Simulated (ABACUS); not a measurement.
## Run report: Ti, band-structure run

System: Ti (1 atom in the cell).
Method: Kohn-Sham DFT of a periodic cell, PBE, PseudoDojo NC SR 0.4.1 PBE standard, no spin polarisation (ABACUS 3.10.1).

The structure derives from an entry of the Crystallography Open Database. It belongs to a series of runs on one base structure; here: bands on the converged density.

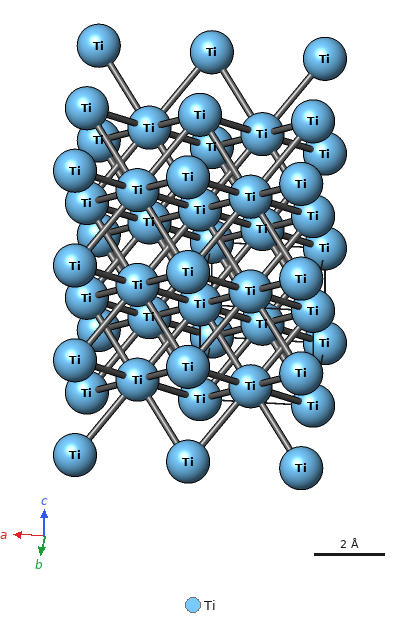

Fig. 1: The structure as given in the input (ball-and-stick view of the cell 2 times as large as that of the calculation, set on its symmetry axes, repeated 2 × 2 × 3, seen at an oblique angle). Near neighbours in the crystal (not all of them lie inside the picture): Ti has 8 Ti at 2.84 Å.

Input file
```
INPUT_PARAMETERS
suffix              Ti
calculation         nscf
basis_type          lcao
pseudo_dir          ./
orbital_dir         ./
symmetry            -1
dft_functional      pbe
ecutwfc             100.0
pseudo_rcut         7
nspin               1
nbands              10
ks_solver           scalapack_gvx
smearing_method     fd
smearing_sigma      0.00367493
scf_thr             1e-07
scf_nmax            100
mixing_type         broyden
mixing_beta         0.7
init_chg            file
out_band            1
```

File STRU
```
ATOMIC_SPECIES
Ti 47.8670 Ti.upf

NUMERICAL_ORBITAL
Ti_confined-atom_7au_2s1p1d.orb

LATTICE_CONSTANT
1.8897261246

LATTICE_VECTORS
-1.6410000000 1.6410000000 1.6410000000
1.6410000000 -1.6410000000 1.6410000000
1.6410000000 1.6410000000 -1.6410000000

ATOMIC_POSITIONS
Direct

Ti
0.0
1
0.0000000000 0.0000000000 0.0000000000 1 1 1
```

File KPT
```
K_POINTS
8
Line
0.00000000 0.00000000 0.00000000 10 // G
0.50000000 -0.50000000 0.50000000 10 // H
0.00000000 0.00000000 0.50000000 10 // N
0.00000000 0.00000000 0.00000000 10 // G
0.25000000 0.25000000 0.25000000 10 // P
0.50000000 -0.50000000 0.50000000 1 // H
0.25000000 0.25000000 0.25000000 10 // P
0.00000000 0.00000000 0.50000000 1 // N
```

Machine: 4 threads of Intel Xeon @ 2.50GHz (Skylake/Cascade Lake), 12 GiB of memory available, shared host.

Run as:
```bash
OMP_NUM_THREADS=1 mpirun -np 4 abacus > log
```

Log
```
ABACUS v3.10.1

               Atomic-orbital Based Ab-initio Computation at UStc

 ------------------------------------------------------------------------------------

 READING GENERAL INFORMATION
                           global_out_dir = OUT.Ti/
                           global_in_card = INPUT
                               pseudo_dir = ./
                              orbital_dir = ./
                                    DSIZE = 4
                                    GSIZE = 1

 READING UNITCELL INFORMATION
                                    ntype = 1
                  lattice constant (Bohr) = 1.88973
              lattice constant (Angstrom) = 1

 READING ATOM TYPE 1
                               atom label = Ti
                      L=0, number of zeta = 2
                      L=1, number of zeta = 1
                      L=2, number of zeta = 1
             number of atom for this type = 1

                        TOTAL ATOM NUMBER = 1
DIRECT COORDINATES
    atom                   x                   y                   z     mag                  vx                  vy                  vz
taud_Ti1            0.0000000000        0.0000000000        0.0000000000  0.0000        0.0000000000        0.0000000000        0.0000000000

                          Volume (Bohr^3) = 119.284
                             Volume (A^3) = 17.676

 Lattice vectors: (Cartesian coordinate: in unit of a_0)
               -1.641              +1.641              +1.641
               +1.641              -1.641              +1.641
               +1.641              +1.641              -1.641
 Reciprocal vectors: (Cartesian coordinate: in unit of 2 pi/a_0)
                   +0           +0.304692           +0.304692
            +0.304692                  +0           +0.304692
            +0.304692           +0.304692                  +0
 The esolver type has been set to : ksdft_lcao

                PAO radial cut off (Bohr) = 7

 Read in pseudopotential file is Ti.upf
                     pseudopotential type = NC
          exchange-correlation functional = PBE
                 nonlocal core correction = 1
                        valence electrons = 12
                                     lmax = 2
                           number of zeta = 4
                     number of projectors = 6
                           L of projector = 0
                           L of projector = 0
                           L of projector = 1
                           L of projector = 1
                           L of projector = 2
                           L of projector = 2
     initial pseudo atomic orbital number = 10

 SETUP THE ELECTRONS NUMBER
            electron number of element Ti = 12
      total electron number of element Ti = 12
            AUTOSET number of electrons:  = 12
                           occupied bands = 6
                                   NLOCAL = 10
                                   NBANDS = 10
                                   NBANDS = 10
                                   NLOCAL = 10

%%%%%%%%%%%%%%%%%%%%%%%%%%%%%%%%%%%%%%%%%%%%%%%%%%%%%%%%%%%%%%%%%%%%%%%%%%%%%%%%%%%%%%%%%%%%%%%%%%%%%%%%%%
 Warning: the number of valence electrons in pseudopotential > 4 for Ti: [Ar] 3d2 4s2
 Pseudopotentials with additional electrons can yield (more) accurate outcomes, but may be less efficient.
 If you're confident that your chosen pseudopotential is appropriate, you can safely ignore this warning.
%%%%%%%%%%%%%%%%%%%%%%%%%%%%%%%%%%%%%%%%%%%%%%%%%%%%%%%%%%%%%%%%%%%%%%%%%%%%%%%%%%%%%%%%%%%%%%%%%%%%%%%%%%

 SETUP THE PLANE WAVE BASIS
 energy cutoff for charge/potential (unit:Ry) = 400
            fft grid for charge/potential = [ 36, 36, 36 ]
                        fft grid division = [ 3, 3, 3 ]
        big fft grid for charge/potential = [ 12, 12, 12 ]
                                     nbxx = 432
                                     nrxx = 11664

 SETUP PLANE WAVES FOR CHARGE/POTENTIAL
                    number of plane waves = 15995
                         number of sticks = 861

 PARALLEL PW FOR CHARGE/POTENTIAL
     PROC   COLUMNS(POT)             PW
        1            215           3999
        2            215           3999
        3            216           3999
        4            215           3998
 --------------- sum -------------------
        4            861          15995
                            number of |g| = 177
                                  max |g| = 36.0209
                                  min |g| = 0

----------- Double Check Mixing Parameters Begin ------------
mixing_type: broyden
mixing_beta: 0.7
mixing_gg0: 1
mixing_gg0_min: 0.1
mixing_ndim: 8
----------- Double Check Mixing Parameters End ------------

 SETUP K-POINTS
                                    nspin = 1
                                   nkstot = 62
K-POINTS DIRECT COORDINATES
 KPOINTS    DIRECT_X    DIRECT_Y    DIRECT_Z  WEIGHT
       1  0.00000000  0.00000000  0.00000000  1.0000
       2  0.05000000 -0.05000000  0.05000000  1.0000
       3  0.10000000 -0.10000000  0.10000000  1.0000
       4  0.15000000 -0.15000000  0.15000000  1.0000
       5  0.20000000 -0.20000000  0.20000000  1.0000
       6  0.25000000 -0.25000000  0.25000000  1.0000
       7  0.30000000 -0.30000000  0.30000000  1.0000
       8  0.35000000 -0.35000000  0.35000000  1.0000
       9  0.40000000 -0.40000000  0.40000000  1.0000
      10  0.45000000 -0.45000000  0.45000000  1.0000
      11  0.50000000 -0.50000000  0.50000000  1.0000
      12  0.45000000 -0.45000000  0.50000000  1.0000
      13  0.40000000 -0.40000000  0.50000000  1.0000
      14  0.35000000 -0.35000000  0.50000000  1.0000
      15  0.30000000 -0.30000000  0.50000000  1.0000
      16  0.25000000 -0.25000000  0.50000000  1.0000
      17  0.20000000 -0.20000000  0.50000000  1.0000
      18  0.15000000 -0.15000000  0.50000000  1.0000
      19  0.10000000 -0.10000000  0.50000000  1.0000
      20  0.05000000 -0.05000000  0.50000000  1.0000
      21  0.00000000  0.00000000  0.50000000  1.0000
      22  0.00000000  0.00000000  0.45000000  1.0000
      23  0.00000000  0.00000000  0.40000000  1.0000
      24  0.00000000  0.00000000  0.35000000  1.0000
      25  0.00000000  0.00000000  0.30000000  1.0000
      26  0.00000000  0.00000000  0.25000000  1.0000
      27  0.00000000  0.00000000  0.20000000  1.0000
      28  0.00000000  0.00000000  0.15000000  1.0000
      29  0.00000000  0.00000000  0.10000000  1.0000
      30  0.00000000  0.00000000  0.05000000  1.0000
[... 32 further k points ...]

           k-point number in this process = 62
       minimum distributed K point number = 62

[... K-POINTS CARTESIAN COORDINATES: 62 rows ...]

[... K-POINTS DIRECT COORDINATES: 62 rows ...]

 SETUP PLANE WAVES FOR WAVE FUNCTIONS
     energy cutoff for wavefunc (unit:Ry) = 100
              fft grid for wave functions = [ 36, 36, 36 ]
                    number of plane waves = 2731
                         number of sticks = 265

 PARALLEL PW FOR WAVE FUNCTIONS
     PROC   COLUMNS(POT)             PW
        1             66            682
        2             66            682
        3             66            684
        4             67            683
 --------------- sum -------------------
        4            265           2731

 SET NONLOCAL PSEUDOPOTENTIAL PROJECTORS
 max number of nonlocal projetors among all species is 6

 -------------------------------------------
 NONSELF-CONSISTENT
 -------------------------------------------

 SETUP SEARCHING RADIUS FOR PROGRAM TO SEARCH ADJACENT ATOMS
                  longest orb rcut (Bohr) = 7
   longest nonlocal projector rcut (Bohr) = 1.7
                     search radius (Bohr) = 17.4
              searching radius is (Bohr)) = 17.4
         searching radius unit is (Bohr)) = 1.89
                         PeriodicBoundary = 1
                        Radius(unit:lat0) = 9.21
                                   glayer = [ 5, 5, 5 ]
                             glayer_minus = [ 4, 4, 4 ]

Find the coordinate range of the input atom(unit:lat0).
                                  min_tau = [ -19.7, -19.7, -19.7 ]
                                  max_tau = [ 19.7, 19.7, 19.7 ]
                                BoxNumber = [ 9, 9, 9 ]

 SETUP EXTENDED REAL SPACE GRID FOR GRID INTEGRATION
                          real space grid = [ 36, 36, 36 ]
                 big cell numbers in grid = [ 12, 12, 12 ]
             meshcell numbers in big cell = [ 3, 3, 3 ]
                        extended fft grid = [ 20, 20, 20 ]
                dimension of extened grid = [ 53, 53, 53 ]
                            UnitCellTotal = 125
              Atom number in sub-FFT-grid = 1
    Local orbitals number in sub-FFT-grid = 10
                                ParaV.nnr = 2825
                                 init_chg = file
 try to read charge from file
 Read in the charge density: OUT.Ti//Ti-CHARGE-DENSITY.restart

 LCAO ALGORITHM --------------- ION=   1  ELEC=   1--------------------------------
[... levels at 62 k points of this process ...]

 Density error is 0.00000000000
----------------------------------------------------------
     Energy           Rydberg                 eV
----------------------------------------------------------
 E_KohnSham     -118.6380651784      -1614.1536861217
 E_KS(sigma->0) -118.6377323317      -1614.1491575101
 E_Harris       -118.6380651784      -1614.1536861217
 E_band         -9.9125144133        -134.8666775280
 E_one_elec     -42.7215499484       -581.2565066895
 E_Hartree      26.3523872238        358.5426221455
 E_xc           -17.7724675467       -241.8068261552
 E_Ewald        -84.4957692137       -1149.6239181993
 E_entropy(-TS) -0.0006656934        -0.0090572232
 E_descf        0.0000000000         0.0000000000
 E_exx          0.0000000000         0.0000000000
 E_Fermi        1.0999978119         14.9662380298
----------------------------------------------------------

 charge density convergence is achieved
 final etot is -1614.1536861 eV
 EFERMI = 14.966238030 eV

 STATE ENERGY(eV) AND OCCUPATIONS    NSPIN == 1
 1/62 kpoint (Cartesian) = 0.0000 0.0000 0.0000 (495 pws)
       1       -40.9496      0.0322581
       2       -16.9919      0.0322581
       3       -16.9919      0.0322581
       4       -16.9919      0.0322581
       5        7.14841      0.0322581
       6        15.6023    9.62909e-08
       7        15.6023    9.62909e-08
       8        15.6023    9.62909e-08
       9        17.5127    2.45527e-24
      10        17.5127    2.45527e-24

 2/62 kpoint (Cartesian) = 0.0000 0.030469 0.0000 (502 pws)
       1       -40.9425      0.0322581
       2       -17.0196      0.0322581
       3       -17.0034      0.0322581
       4       -17.0034      0.0322581
       5        7.32069      0.0322581
       6        15.5847    1.37084e-07
       7        15.5847    1.37084e-07
       8        15.6758    2.21608e-08
       9        17.3564    5.59570e-23
      10        17.5770    6.79577e-25

 3/62 kpoint (Cartesian) = 0.0000 0.060938 0.0000 (500 pws)
       1       -40.9222      0.0322581
       2       -17.0950      0.0322581
       3       -17.0368      0.0322581
       4       -17.0368      0.0322581
       5        7.82123      0.0322581
       6        15.5556    2.44948e-07
       7        15.5556    2.44948e-07
       8        15.8909    2.99704e-10
       9        16.9089    4.31601e-19
      10        17.7474    2.24648e-26

 4/62 kpoint (Cartesian) = 0.0000 0.091408 0.0000 (497 pws)
       1       -40.8914      0.0322581
       2       -17.1992      0.0322581
       3       -17.0894      0.0322581
       4       -17.0894      0.0322581
       5        8.60325      0.0322581
       6        15.5756    1.64500e-07
       7        15.5756    1.64500e-07
       8        16.2307    3.35784e-13
       9        16.2319    3.27316e-13
      10        17.9616    3.10131e-28

 5/62 kpoint (Cartesian) = 0.0000 0.12188 0.0000 (502 pws)
       1       -40.8541      0.0322581
       2       -17.3080      0.0322581
       3       -17.1566      0.0322581
       4       -17.1566      0.0322581
       5        9.59269      0.0322581
       6        15.4099    4.52084e-06
       7        15.7156    9.99387e-09
       8        15.7156    9.99387e-09
       9        16.6715    4.97255e-17
      10        18.1397    8.79203e-30

 6/62 kpoint (Cartesian) = 0.0000 0.15235 0.0000 (502 pws)
       1       -40.8148      0.0322581
       2       -17.4006      0.0322581
       3       -17.2321      0.0322581
       4       -17.2321      0.0322581
       5        10.6813      0.0322581
       6        14.5447      0.0322510
       7        16.0339    1.71836e-11
       8        16.0339    1.71836e-11
       9        17.1713    2.26614e-21
      10        18.2576    8.32983e-31

[... levels at 56 further k points ...]

 --------------------------------------------
 !FINAL_ETOT_IS -1614.153686121710 eV
 --------------------------------------------

 Output bands in file: OUT.Ti/BANDS_1.dat
```

Standard output
```
ABACUS v3.10.1

               Atomic-orbital Based Ab-initio Computation at UStc

%%%%%%%%%%%%%%%%%%%%%%%%%%%%%%%%%%%%%%%%%%%%%%%%%%%%%%%%%%%%%%%%%%%%%%%%%%%%%%%%%%%%%%%%%%%%%%%%%%%%%%%%%
 Warning: the number of valence electrons in pseudopotential > 4 for Ti: [Ar] 3d2 4s2
 Pseudopotentials with additional electrons can yield (more) accurate outcomes, but may be less efficient.
 If you're confident that your chosen pseudopotential is appropriate, you can safely ignore this warning.
%%%%%%%%%%%%%%%%%%%%%%%%%%%%%%%%%%%%%%%%%%%%%%%%%%%%%%%%%%%%%%%%%%%%%%%%%%%%%%%%%%%%%%%%%%%%%%%%%%%%%%%%%

 UNIFORM GRID DIM        : 36 * 36 * 36
 UNIFORM GRID DIM(BIG)   : 12 * 12 * 12
 ---------------------------------------------------------
 ---------------------------------------------------------
 SPIN    KPOINTS         PROCESSORS  THREADS     NBASE
 1       62              4           4           10
 ---------------------------------------------------------
 Use Systematically Improvable Atomic bases
 ---------------------------------------------------------
 ELEMENT ORBITALS        NBASE       NATOM       XC
 Ti      2s1p1d-7au      10          1
 ---------------------------------------------------------
 Initial plane wave basis and FFT box
 ---------------------------------------------------------
 -------------------------------------------
 NONSELF-CONSISTENT :
 -------------------------------------------
 START CHARGE      : file
 ITER       ETOT/eV          EDIFF/eV         DRHO     TIME/s
 GV1     -1.61415369e+03   0.00000000e+00   0.0000e+00   0.31
```

Results in brief

| quantity | value |
| --- | --- |
| outcome | converged |
| space group (tolerance 0.01 Å) | Im-3m (229) |
| electrons treated | 12 |
| Fermi energy of the self-consistent step | 14.865 eV |
| wall time | 0.91 s (CPU time 3 s) |
| peak memory | 0.36 GiB |

Settings chosen away from the usual ones: bands on the converged density. The settings depart from the standard set-up of this series, which can bear on the numbers. Points of doubt noted for this run: home made orbitals.
